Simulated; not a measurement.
**Charge state +1 of Sb_Zn in ZnO (P6_3mc)**

How does the lattice of ZnO (P6_3mc) respond to Sb_Zn at charge +1, and which states lie at the filling edge? The model is a cell of 72 host atoms with 1 Zn taken out and 1 Sb put in.

Main program and level: unnamed code; plane-wave PAW DFT, r2SCAN; relaxation and single points of a defect supercell at fixed charge in a uniform background.

### Step 1. The starting structure

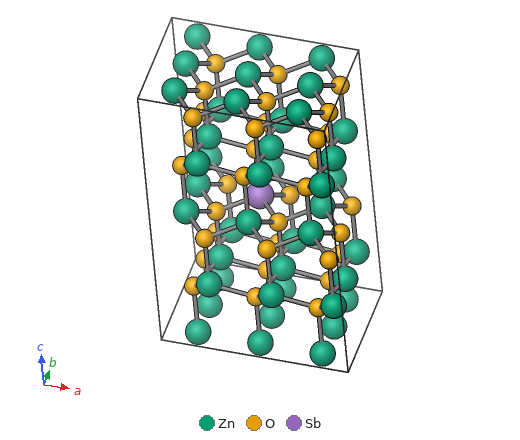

The cell as given, slightly off an axis (zinc teal, oxygen orange, antimony purple). Some periodic images of atoms are drawn too.

The cell holds 72 atoms: 35 Zn, 36 O and 1 Sb. Cell: a = 9.705 Å, b = 9.705 Å, c = 10.424 Å, α = 90.0°, β = 90.0°, γ = 120.0°. It derives from ZnO (space group P6_3mc). Nearest the centre at fractional (0.444, 0.556, 0.500): Sb38 at 0.00 Å, O11 at 1.97 Å, O43 at 1.97 Å, O35 at 1.97 Å, O40 at 1.98 Å, Zn9 at 3.21 Å, Zn41 at 3.21 Å, Zn13 at 3.21 Å. The cell carries charge +1.

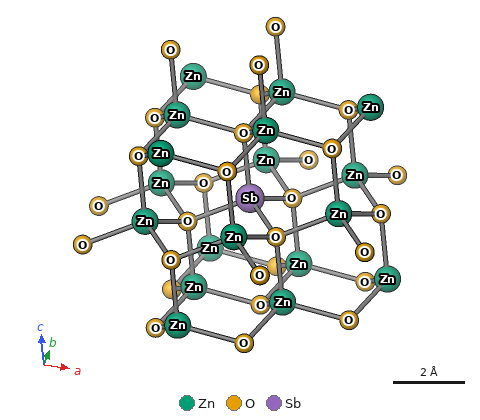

The atoms within 5 Å of the centre.

Structure file:

```xyz
72
Lattice="9.7047 0.0000 0.0000 -4.8523 8.4045 0.0000 0.0000 0.0000 10.4244" Properties=species:S:1:pos:R:3 pbc="T T T"
Zn    1.6174    0.9338    2.6083
Zn    0.0000    1.8677    0.0022
O     1.6174    0.9338    4.5862
O     0.0000    1.8677    1.9801
Zn    1.6174    0.9338    7.8205
Zn    0.0000    1.8677    5.2144
O     1.6174    0.9338    9.7984
O     0.0000    1.8677    7.1923
Zn    0.0000    3.7353    2.6083
Zn   -1.6174    4.6692    0.0022
O     0.0000    3.7353    4.5862
O    -1.6174    4.6692    1.9801
Zn    0.0000    3.7353    7.8205
Zn   -1.6174    4.6692    5.2144
O     0.0000    3.7353    9.7984
O    -1.6174    4.6692    7.1923
Zn   -1.6174    6.5368    2.6083
Zn   -3.2349    7.4707    0.0022
O    -1.6174    6.5368    4.5862
O    -3.2349    7.4707    1.9801
Zn   -1.6174    6.5368    7.8205
Zn   -3.2349    7.4707    5.2144
O    -1.6174    6.5368    9.7984
O    -3.2349    7.4707    7.1923
Zn    4.8523    0.9338    2.6083
Zn    3.2349    1.8677    0.0022
O     4.8523    0.9338    4.5862
O     3.2349    1.8677    1.9801
Zn    4.8523    0.9338    7.8205
Zn    3.2349    1.8677    5.2144
O     4.8523    0.9338    9.7984
O     3.2349    1.8677    7.1923
Zn    3.2349    3.7353    2.6083
Zn    1.6174    4.6692    0.0022
O     3.2349    3.7353    4.5862
O     1.6174    4.6692    1.9801
Zn    3.2349    3.7353    7.8205
Sb    1.6174    4.6692    5.2144
O     3.2349    3.7353    9.7984
O     1.6174    4.6692    7.1923
Zn    1.6174    6.5368    2.6083
Zn    0.0000    7.4707    0.0022
O     1.6174    6.5368    4.5862
O     0.0000    7.4707    1.9801
Zn    1.6174    6.5368    7.8205
Zn    0.0000    7.4707    5.2144
O     1.6174    6.5368    9.7984
O     0.0000    7.4707    7.1923
Zn    8.0872    0.9338    2.6083
Zn    6.4698    1.8677    0.0022
O     8.0872    0.9338    4.5862
O     6.4698    1.8677    1.9801
Zn    8.0872    0.9338    7.8205
Zn    6.4698    1.8677    5.2144
O     8.0872    0.9338    9.7984
O     6.4698    1.8677    7.1923
Zn    6.4698    3.7353    2.6083
Zn    4.8523    4.6692    0.0022
O     6.4698    3.7353    4.5862
O     4.8523    4.6692    1.9801
Zn    6.4698    3.7353    7.8205
Zn    4.8523    4.6692    5.2144
O     6.4698    3.7353    9.7984
O     4.8523    4.6692    7.1923
Zn    4.8523    6.5368    2.6083
Zn    3.2349    7.4707    0.0022
O     4.8523    6.5368    4.5862
O     3.2349    7.4707    1.9801
Zn    4.8523    6.5368    7.8205
Zn    3.2349    7.4707    5.2144
O     4.8523    6.5368    9.7984
O     3.2349    7.4707    7.1923
```

Screening for the image-charge correction: ε∞ = (5.30, 5.30, 5.34), ε0 = (10.07, 10.07, 10.93), from a response run on this crystal (DFPT, PBEsol) at that run's own cell.

The cell's shortest repeat is 9.7 Å.

### Step 2. Relaxing the atoms, r2SCAN

Random displacements of about 0.05 Å break the site symmetry at the start, so that the relaxation can reach a distorted minimum if there is one. Forces are taken at one point at (¼, ¼, ¼). The cell holds 1 electron fewer than the neutral one, with a uniform background that keeps it neutral on the whole.

File qp1.relax/input.yaml:

```yaml
crystal:
  lattice:
    - [3.23489549, 0.0, 0.0]
    - [-1.61744775, 2.80150168, 0.0]
    - [0.0, 0.0, 5.2122085]
  atoms:
    - { symbol: Zn, position: [0.66666667, 0.33333333, 0.50041752] }
    - { symbol: Zn, position: [0.33333333, 0.66666667, 0.00041752] }
    - { symbol: O, position: [0.66666667, 0.33333333, 0.87989248] }
    - { symbol: O, position: [0.33333333, 0.66666667, 0.37989248] }
  supercell: [3, 3, 2]
  defects: [{ substitution: { at: 37, symbol: Sb } }]
total_charge: 1
basis:
  ecutwfc: 500
  xc_grid: 2
hamiltonian:
  xc: r2scan
  pseudopotentials: { kind: paw, paw: { folder: soft_1 } }
kpoints:
  mp_grid: { grid: [1, 1, 1], shift: [0.25, 0.25, 0.25] }
scf:
  occupations: { method: fixed }
  max_iter: 100
output:
  forces: true
  charged_corrections: { epsilon: [5.3, 5.3, 5.34], static_epsilon: [10.07, 10.07, 10.93] }
relax:
  f_tol: 0.02
  max_steps: 80
  random_displacement: { amplitude: 0.05, seed: 5817 }
checkpoint:
  write: "../qp1.relax.run"
  compress: false
  write_wavefunctions: true
  write_every: 100000
```

Launch:

```sh
$ dft run input.yaml --threads 4 --pin off --max-ram 15073MiB --backend cpu --events-out ev --progress --plain --runs-dir out
```

Numbers of over 12 decimals in the logs are rounded to 6 here.

Log:

```text
[... repeated set-up lines and file paths are left out, and long positions are rounded to six places ...]
Engine: dft, aarch64-unknown-linux-gnu
Pseudopotentials: kind: paw
Pseudopotential: Zn, paw, valence charge 12, recommended cutoff 500 eV (meta_gga), soft_1/Zn.paw
Pseudopotential: O, paw, valence charge 6, recommended cutoff 500 eV (meta_gga), soft_1/O.paw
Pseudopotential: Sb, paw, valence charge 15, recommended cutoff 500 eV (meta_gga), soft_1/Sb.paw
Functional definition: r2SCAN
  parameter k0 = 0.174
  parameter k1 = 0.065
  parameter a1 = 4.9479
  exchange = r2scan_x(k0 = k0, k1 = k1, a1 = a1)
  correlation = r2scan_c
Crystal: 72 atoms, lattice volume = 850.248 Å³
Basis set: ecut = 500 eV, 21561 PW (Γ), exchange–correlation on 144×144×160 points (8 copies of the dense FFT grid, shifted against one another)
Bands: 397, of which v1, the nominal top of the filled ones, is band 325 counted from 1 (324 counted from 0)
Symmetry: 1 space group operations
k-points: 1
Non-local potential: Zn, projectors of the file, l = 0: 2, l = 1: 2, l = 2: 3, l = 3: 1
Non-local potential: O, projectors of the file, l = 0: 2, l = 1: 2, l = 2: 1
Non-local potential: Sb, projectors of the file, l = 0: 2, l = 1: 2, l = 2: 2, l = 3: 1
PAW form: soft (Blöchl's): semilocal exchange-correlation on the pseudo side does not see the compensation charge
PAW frozen core: Zn, regenerated for the run's functional (the file was generated under x = pbe(κ = 0.804, μ = 0.219515), c = pbe(β = 0.066725))
PAW frozen core: O, regenerated for the run's functional (the file was generated under x = pbe(κ = 0.804, μ = 0.219515), c = pbe(β = 0.066725))
PAW frozen core: Sb, regenerated for the run's functional (the file was generated under x = pbe(κ = 0.804, μ = 0.219515), c = pbe(β = 0.066725))
PAW one-centre angular grid: Zn, 590 points (default); XC on 160 Gauss nodes
PAW one-centre angular grid: O, 302 points (default); XC on 160 Gauss nodes
PAW one-centre angular grid: Sb, 590 points (default); XC on 160 Gauss nodes
Initial density: superposition of atomic densities (chi_scale 0.1, normalization cell, long waves kept (reshape's long-wave potential 0.07 eV rms))
Initial wavefunctions: pseudopotential atomic-orbital guess
Functional: x = r2scan, c = r2scan; τ floored in thin density (d = 2e-4 eV/Å³)
SCF iter   1: F=—  HF=-143417.591318 eV  |F-HF|=—  |Δ(HF+E_count)|=         —  Δρ=1.30e-1  dr2=8.10e1  dr2_τ=1.69e0  ethr=3.10e-3  ⟨swp⟩=5.0  Hψ=1447  notcnv=0  defer=69
preconditioner: auto → Resta (q_TF=auto, 2.609 Å⁻¹)  ε∞=5.5  [insulator: Δε(μ)=0.870 eV  Ē_g=15.281 eV  n_scr=242 (ndim 8)  ℏωp=32.5 eV  f_vac=0.000  ε∞_Penn≈5.5]
SCF iter   2: F=—  HF=-143396.658333 eV  |F-HF|=—  |Δ(HF+E_count)|=    2.09e1  Δρ=3.16e-2  dr2=7.83e0  dr2_τ=3.59e-1  ethr=3.10e-3  ⟨swp⟩=3.0  Hψ=726  notcnv=0  defer=69
SCF iter   3: F=—  HF=-143395.446318 eV  |F-HF|=—  |Δ(HF+E_count)|=    1.21e0  Δρ=2.17e-2  dr2=3.46e0  dr2_τ=7.54e-2  ethr=1.20e-3  ⟨swp⟩=2.0  Hψ=755  notcnv=0  defer=69
SCF iter   4: F=—  HF=-143395.409538 eV  |F-HF|=—  |Δ(HF+E_count)|=   3.68e-2  Δρ=8.87e-3  dr2=3.29e-1  dr2_τ=1.12e-2  ethr=5.33e-4  ⟨swp⟩=3.0  Hψ=620  notcnv=0  defer=69
SCF iter   5: F=—  HF=-143395.657541 eV  |F-HF|=—  |Δ(HF+E_count)|=   2.48e-1  Δρ=3.78e-3  dr2=9.18e-2  dr2_τ=4.67e-3  ethr=5.06e-5  ⟨swp⟩=3.0  Hψ=764  notcnv=0  defer=70
SCF iter   6: F=—  HF=-143395.632906 eV  |F-HF|=—  |Δ(HF+E_count)|=   2.46e-2  Δρ=1.49e-3  dr2=9.58e-3  dr2_τ=2.87e-4  ethr=1.41e-5  ⟨swp⟩=2.0  Hψ=656  notcnv=0  defer=70
SCF iter   7: F=—  HF=-143395.636307 eV  |F-HF|=—  |Δ(HF+E_count)|=   3.40e-3  Δρ=4.10e-4  dr2=9.07e-4  dr2_τ=3.46e-5  ethr=1.47e-6  ⟨swp⟩=2.0  Hψ=724  notcnv=0  defer=70
SCF iter   8: F=—  HF=-143395.636897 eV  |F-HF|=—  |Δ(HF+E_count)|=   5.90e-4  Δρ=3.07e-4  dr2=4.38e-4  dr2_τ=2.44e-5  ethr=1.39e-7  ⟨swp⟩=2.0  Hψ=659  notcnv=0  defer=70
SCF iter   9: F=—  HF=-143395.636686 eV  |F-HF|=—  |Δ(HF+E_count)|=   2.11e-4  Δρ=7.07e-5  dr2=2.59e-5  dr2_τ=1.92e-6  ethr=6.74e-8  ⟨swp⟩=2.0  Hψ=654  notcnv=0  defer=70
SCF iter  10: F=-143395.636688 eV  HF=-143395.636691 eV  |F-HF|=2.86e-6  |Δ(HF+E_count)|=   4.65e-6  Δρ=3.03e-5  dr2=6.75e-6  dr2_τ=5.58e-7  ethr=1.54e-9  ⟨swp⟩=4.0  Hψ=1371  notcnv=0
SCF 1 converged in 10 iterations: F = -143395.636688 eV  dr2 = 6.75e-6
  greatest PAW one-centre occupation: 0.996 electrons in one spin orbital (limit 2), on the Sb atom at site 37 (counted from 0), in its partial waves of l = 2
relax step   1: F+E_penalty+E_count = -143395.63668783 eV  Δ(F+E_penalty+E_count) = +0.000e0 eV  max|allowed force component| = 1.470e0 eV/Å  Δτ_max = 0.0000 Å  (10 SCF iters, dr2 threshold 1.00e-5 eV, accepted)
[... the SCF cycles and remarks between the steps are left out from here to the last step ...]
relax step   2: F+E_penalty+E_count = -143397.07810856 eV  Δ(F+E_penalty+E_count) = -1.441e0 eV  max|allowed force component| = 7.120e-1 eV/Å  Δτ_max = 0.0945 Å  (7 SCF iters, dr2 threshold 1.00e-4 eV, accepted)
relax step   3: F+E_penalty+E_count = -143397.65794312 eV  Δ(F+E_penalty+E_count) = -5.798e-1 eV  max|allowed force component| = 5.366e-1 eV/Å  Δτ_max = 0.2000 Å  (7 SCF iters, dr2 threshold 3.17e-5 eV, accepted)
relax step   4: F+E_penalty+E_count = -143397.70005077 eV  Δ(F+E_penalty+E_count) = -4.211e-2 eV  max|allowed force component| = 3.682e-1 eV/Å  Δτ_max = 0.1727 Å  (7 SCF iters, dr2 threshold 6.75e-5 eV, accepted)
relax step   5: F+E_penalty+E_count = -143397.68285288 eV  Δ(F+E_penalty+E_count) = +1.720e-2 eV  max|allowed force component| = 3.761e-1 eV/Å  Δτ_max = 0.1429 Å  (6 SCF iters, dr2 threshold 6.38e-5 eV, rejected (line search))
relax step   6: F+E_penalty+E_count = -143397.71618447 eV  Δ(F+E_penalty+E_count) = -1.613e-2 eV  max|allowed force component| = 5.237e-2 eV/Å  Δτ_max = 0.0440 Å  (9 SCF iters, accepted)
relax step   7: F+E_penalty+E_count = -143397.71666649 eV  Δ(F+E_penalty+E_count) = -4.820e-4 eV  max|allowed force component| = 6.389e-2 eV/Å  Δτ_max = 0.0352 Å  (8 SCF iters, accepted)
relax step   8: F+E_penalty+E_count = -143397.71710583 eV  Δ(F+E_penalty+E_count) = -4.393e-4 eV  max|allowed force component| = 4.913e-2 eV/Å  Δτ_max = 0.0168 Å  (7 SCF iters, accepted)
relax step   9: F+E_penalty+E_count = -143397.71759110 eV  Δ(F+E_penalty+E_count) = -4.853e-4 eV  max|allowed force component| = 9.896e-3 eV/Å  Δτ_max = 0.0161 Å  (6 SCF iters, dr2 threshold 1.43e-6 eV, accepted)
iter 1 solved again at ethr=1.17e-10 eV; its pass at ethr=3.10e-3 eV (dr2=7.60e-7 eV) is discarded
SCF iter   1: F=—  HF=-143397.717592 eV  |F-HF|=—  |Δ(HF+E_count)|=         —  Δρ=1.17e-5  dr2=7.60e-7  dr2_τ=4.11e-8  ethr=1.17e-10  ⟨swp⟩=1.0  Hψ=1008  notcnv=0  defer=63
SCF iter   2: F=—  HF=-143397.717592 eV  |F-HF|=—  |Δ(HF+E_count)|=   2.61e-7  Δρ=3.71e-6  dr2=1.06e-7  dr2_τ=9.17e-9  ethr=1.17e-10  ⟨swp⟩=2.0  Hψ=654  notcnv=0  defer=63
SCF iter   3: F=-143397.717592 eV  HF=-143397.717592 eV  |F-HF|=1.63e-9  |Δ(HF+E_count)|=   1.11e-8  Δρ=1.95e-6  dr2=4.62e-8  dr2_τ=7.39e-10  ethr=1.54e-11  ⟨swp⟩=4.0  Hψ=1335  notcnv=0
SCF 10 converged in 3 iterations: F = -143397.717592 eV  dr2 = 4.62e-8
relax step  10: F+E_penalty+E_count = -143397.71759181 eV  Δ(F+E_penalty+E_count) = -7.091e-7 eV  max|allowed force component| = 9.908e-3 eV/Å  Δτ_max = 0.0000 Å  (3 SCF iters, accepted)
NSCF: frozen V_eff on 1 k-points
the band table was solved once a step of the walk had ended and its energy, with any forces and stress, was formed, with the checks that follow a solve (1487 applications of the Hamiltonian). They found nothing against the state; [...]
iter 1 solved again at ethr=7.12e-12 eV; its pass at ethr=3.10e-3 eV (dr2=4.63e-8 eV) is discarded
SCF iter   1: F=—  HF=-143397.717592 eV  |F-HF|=—  |Δ(HF+E_count)|=         —  Δρ=1.95e-6  dr2=4.62e-8  dr2_τ=7.39e-10  ethr=7.12e-12  ⟨swp⟩=1.0  Hψ=1103  notcnv=0
SCF iter   2: F=-143397.717592 eV  HF=-143397.717592 eV  |F-HF|=8.15e-10  |Δ(HF+E_count)|=   5.97e-9  Δρ=1.32e-6  dr2=2.31e-8  dr2_τ=3.29e-10  ethr=7.11e-12  ⟨swp⟩=4.0  Hψ=1052  notcnv=0
SCF 11 converged in 2 iterations: F = -143397.717592 eV  dr2 = 2.31e-8
NSCF: frozen V_eff on 1 k-points
the band table was solved once a step of the walk had ended and its energy, with any forces and stress, was formed, with the checks that follow a solve (1123 applications of the Hamiltonian). They found nothing against the state; [...]
SCF converged after 2 iterations
Free energy (F): -143397.717592 eV
Harris-Foulkes:  -143397.717592 eV  (|F-HF|=8.15e-10)
Internal energy: -143397.717592 eV  (E = F + TS)
E sigma→0 (E₀):  -143397.717592 eV
Fermi energy:    7.850833 eV
--- Per-component energies (eV) ---
  E_band       = 766.267165
  E_kinetic    = 11352.696681
  E_local      = -79281.867003  (includes V_loc(G=0)·N_el)
  E_nonlocal   = 31363.110901
  E_hartree    = 29955.403473
  E_xc         = -5062.389566
  E_vxc        = -5524.986766  (∫ρ·V_xc dr)
  E_paw        = -77645.098560  (= ΣΔE_a)
  E_vpaw       = -17379.227776  (= ΣTr[D̂ρ^β])
  E_aug_tail   = 0.011610  (compensation charges beyond the density's cutoff)
  E_vtau       = 325.722775  (kinetic-family band-sum trace: ∫τ·v_τ [+ j·A + Jᵃ·Aᵃ] dr)
  E_ewald      = -54072.549714
  E_core_change = -7.035414  (= ΣΔE_core)
  E_smearing   = -0.000000  (= −TS)
  E_closure    = -0.000000  (closes the sum)
  E_deformation_potential = 14.385790  (in the stress; not in F)
  Σ components = -143397.717592   (vs F -143397.717592, Δ=0.00e0)
--- Forces (eV/Å), atoms counted from 1 ---
  atom   1  Zn     0.00147866    -0.00156813    -0.00295966
  atom   2  Zn     0.00050542     0.00080671    -0.00207832
  [... 6 atoms left out ...]
  atom   9  Zn    -0.00131403    -0.00130009    -0.00411625
  [... 1 atom left out ...]
  atom  11  O      0.00190351    -0.00245277     0.00141597
  [... 1 atom left out ...]
  atom  13  Zn    -0.00152481    -0.00150174     0.00546361
  [... 19 atoms left out ...]
  atom  33  Zn     0.00181734    -0.00020856    -0.00313932
  [... 1 atom left out ...]
  atom  35  O      0.00420991     0.00041888     0.00198601
  [... 2 atoms left out ...]
  atom  38  Sb    -0.00238266    -0.00297357    -0.00126935
  [... 1 atom left out ...]
  atom  40  O     -0.00184431     0.00329218    -0.00333255
  atom  41  Zn     0.00009354    -0.00026558    -0.00208460
  [... 1 atom left out ...]
  atom  43  O     -0.00047985     0.00176877    -0.00042010
  [... 1 atom left out ...]
  atom  45  Zn     0.00005015     0.00186960     0.00510192
  [... 27 atoms left out ...]
  max |Σ_I F_I| component: 9.33e-3 eV/Å
--- Charged-cell corrections in eV (Makov–Payne, q = +1.000 e, ε = [10.070, 10.070, 10.930]) ---
  F (periodic)     = -143397.717592  (uncorrected; the corrections below are reported, never added to it)
  E_corr1          = +0.209311  (monopole, q²α_M/2ε̄L, of the cell on which ε is isotropic)
  F Makov-Payne    = -143397.508281  (F + E_corr1; no measured alignment; for a localised charge, not one spread in a band: unchecked)
  no potential alignment in this run, which stands beside a crystal: run the host's input off dft write-host-input, and read the two finished runs by dft place-levels (neither reads a slab, a wire or a sheet, whose cell leaves a vacuum)
--- Band table (eV) ---
  k-point 0: bands = ["-22.3483", "-22.3293", "-22.3196", "-22.2712", [... 389 left out ...] "17.7757", "17.8424", "17.9335", "18.0454"]
--- Relaxed structure (10 steps of the walk, 9 accepted, 0 SCFs on fresh bases) ---
  F+E_penalty+E_count = -143397.71759181 eV   max|allowed force component| = 9.908e-3 eV/Å
  atoms:
    - { symbol: Zn, position: [0.222637, 0.111525, 0.250148] }
    - { symbol: Zn, position: [0.109438, 0.220062, 0.000130] }
    [... 6 atoms left out ...]
    - { symbol: Zn, position: [0.216898, 0.442620, 0.235115] }
    [... 1 atom left out ...]
    - { symbol: O, position: [0.207549, 0.442310, 0.427493] }
    [... 1 atom left out ...]
    - { symbol: Zn, position: [0.216541, 0.445119, 0.760480] }
    [... 19 atoms left out ...]
    - { symbol: Zn, position: [0.559807, 0.442150, 0.234192] }
    [... 1 atom left out ...]
    - { symbol: O, position: [0.569057, 0.440358, 0.425565] }
    [... 2 atoms left out ...]
    - { symbol: Sb, position: [0.432436, 0.529716, 0.511595] }
    [... 1 atom left out ...]
    - { symbol: O, position: [0.448916, 0.567267, 0.721378] }
    - { symbol: Zn, position: [0.553895, 0.774348, 0.243959] }
    [... 1 atom left out ...]
    - { symbol: O, position: [0.544981, 0.757749, 0.443919] }
    [... 1 atom left out ...]
    - { symbol: Zn, position: [0.563538, 0.794733, 0.762977] }
    [... 27 atoms left out ...]
```

It took 4.8 min on 4 threads of Arm Neoverse V2, shared host; peak memory 2.9 GiB; 18 min of CPU time.

Step by step:

```tsv
step	energy less that of the first step (eV)	largest force component (eV/Å)
1	0.0000	1.4703
2	-1.4414	0.7120
3	-2.0213	0.5366
4	-2.0634	0.3682
5	-2.0462	0.3761
6	-2.0795	0.0524
7	-2.0800	0.0639
8	-2.0804	0.0491
9	-2.0809	0.0099
10	-2.0809	0.0099
```

Relaxation step 5 was tried and not accepted.

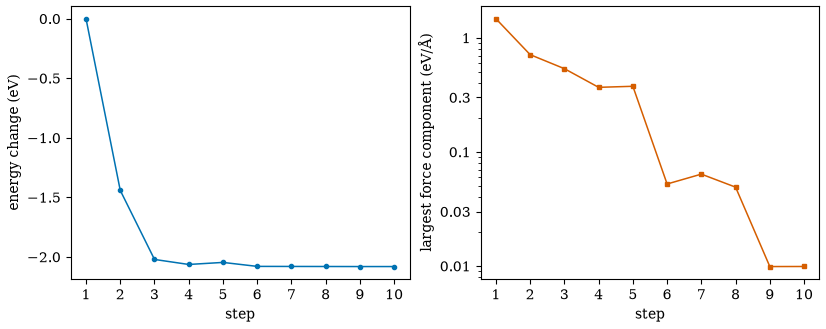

Energy and largest force along the relaxation.

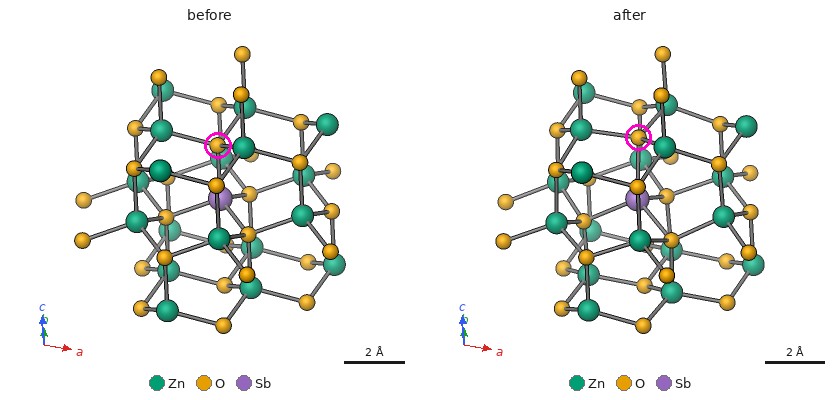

Before and after: the atoms that start within 5 Å of the centre. O40, which moves most, is ringed if it is among them.

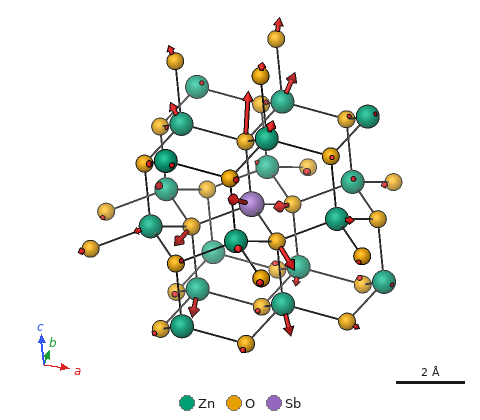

Displacements in the relaxation from the typed sites near the centre, exaggerated, the mean shift taken out; the longest in the cell stands for 0.34 Å.

The atoms that moved most (Å, from the sites as typed, ahead of the random displacement, the mean shift of all atoms taken out):

```tsv
atom	dx	dy	dz	length
O40	-0.011	0.093	0.322	0.335
Sb38	0.011	-0.222	0.113	0.250
O35	0.153	-0.039	-0.156	0.222
O11	-0.130	-0.023	-0.136	0.189
Zn45	-0.003	0.137	0.127	0.187
Zn33	0.054	-0.024	-0.173	0.183
O43	-0.003	-0.173	0.036	0.177
Zn9	-0.041	-0.020	-0.163	0.169
```

The largest force component ends at 0.0099 eV/Å, within the tolerance of 0.02 eV/Å. The energy fell by 2.08 eV, counted from the randomly displaced start.

Neighbours of Sb38 at the end:

```tsv
atom	distance (Å)
O43	2.042
O11	2.098
O35	2.113
O40	2.210
Zn30	3.111
Zn6	3.117
Zn37	3.150
Zn13	3.174
```

(Continued in part 2 of 2.)

[Logs are printed without paths, hosts, clocks, repeated set-up lines and the standing remarks that a program may print on its own settings, such as how far it seeks lower states.]

[Hosts, paths, dates, database ids (printed as entryN), source tags and the programs' standing remarks are cut or masked in the printed files.]

[A defect's name tells the site on which it was built; relaxed atoms can leave that site.]

[For some hosts the program warned that the k-mesh of the response run may be too coarse for force constants and the static dielectric constant; such warnings are not shown here.]
